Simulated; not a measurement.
# Br_i in Li₆MgBr₈: formation energy and charge states

A Br interstitial, placed in a void with 6 neighbours (Br_i) in Li₆MgBr₈ (Fm3̄m), in a supercell of 60 atoms, by r²SCAN, at geometries from PBEsol. Formation energies are given with chemical potentials of the pure elements. For Br this is the Br-rich limit, where the defect costs the least; other conditions shift all charge states alike. The solid line is the lowest formation energy, dotted lines continue each charge state, and the slope is the charge.

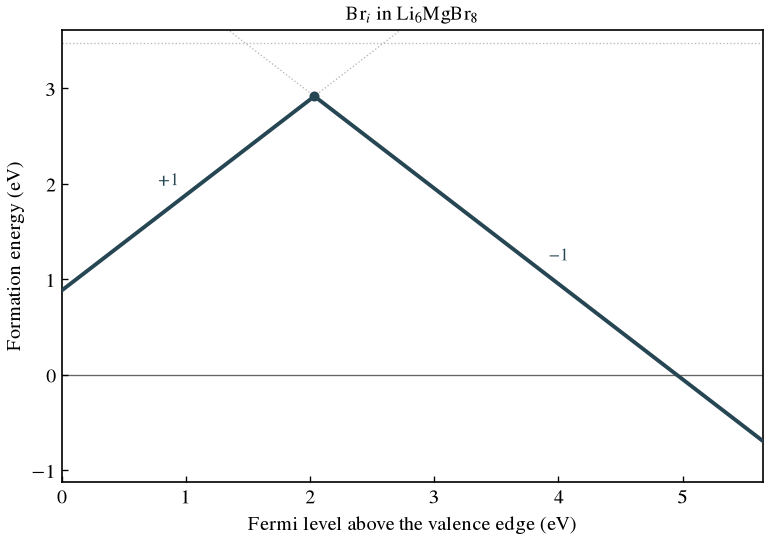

As the Fermi level rises through the gap, the lowest state goes +1 → −1. The transition level is ε(+1/−1) = 2.04 eV above the valence edge. 0 is never the lowest state: the defect goes from +1 straight to −1, which is called negative-U behaviour. The formation energy is negative above about 5.0 eV; the crystal would take up the defect until the Fermi level leaves that range.

| charge state | formation energy at the valence edge (eV) | at the conduction edge (eV) |
| --- | --- | --- |
| +1 | 0.88 | 6.53 |
| 0 | 3.48 | 3.48 |
| −1 | 4.95 | −0.69 |

Charge states from +1 to −1 were run. Only this site was run; in some charge states another one may be lower. The corrections for finite cell size reach 0.39 eV. The gap is 5.65 eV in r²SCAN, as a rule still less than the measured one. Whether Li₆MgBr₈ takes this structure at room conditions isn't tested here.

Unless a measurement is named, the values are calculated.

Wall times in the study that this comes from, which may hold more runs than are used here, all on 4 threads of Arm Neoverse V2, shared host:

| run | level | formula | atoms | charge | k-mesh | cutoff | wall time |
| --- | --- | --- | --- | --- | --- | --- | --- |
| SCF | r2SCAN | Li24Mg4Br33 | 61 | -1 | 1×1×1 | 500 eV | 29 s |
| SCF and fields at the nuclei | r2SCAN, spin-polarised | Li24Mg4Br33 | 61 | 0 | 1×1×1 | 500 eV | 1.8 min |
| SCF | r2SCAN | Li24Mg4Br33 | 61 | +1 | 1×1×1 | 500 eV | 30 s |
| SCF and fields at the nuclei | r2SCAN, spin-polarised | Li24Mg4Br33 | 61 | +1 | 1×1×1 | 500 eV | 98 s |
| SCF | r2SCAN | Li6MgBr8 | 60 | 0 | 1×1×1 | 500 eV | 17 s |
| SCF and bands | r2SCAN | Li6MgBr8 | 15 | 0 | 5×5×5 | 500 eV | 22 s |
| place-levels (post-processing) | r2SCAN | Li24Mg4Br33 | 61 | 0 | – | – | 0.23 s |

Each time is that of one step. Some steps read the files of earlier runs, which need not all be listed here.
